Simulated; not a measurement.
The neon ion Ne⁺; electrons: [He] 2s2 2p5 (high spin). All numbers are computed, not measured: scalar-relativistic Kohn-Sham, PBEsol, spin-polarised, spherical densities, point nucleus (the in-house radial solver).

```
Z 10
configuration [He] 2s2 2p5 3s0 3p0 3d0
relativity scalar-relativistic
functional pbe_sol,pbe_sol
spin polarised
nucleus point
c 137.035999084
```

Wanted: the number of electrons inside radius r (solid) and the radial density 4πr²ρ (dashed).

The count levels off at 9 electrons. Half of them lie within 0.655 bohr, 90 % within 1.38 bohr and 99 % within 2.25 bohr. The radial density has a minimum at 0.309 bohr, where the count stands at 2.2; this parts the shells that the density resolves.

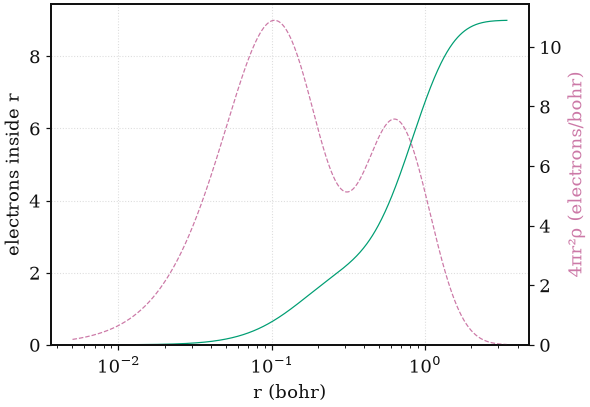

Time and hardware: the run behind this took 0.14 s of wall time on one thread (processor not recorded).
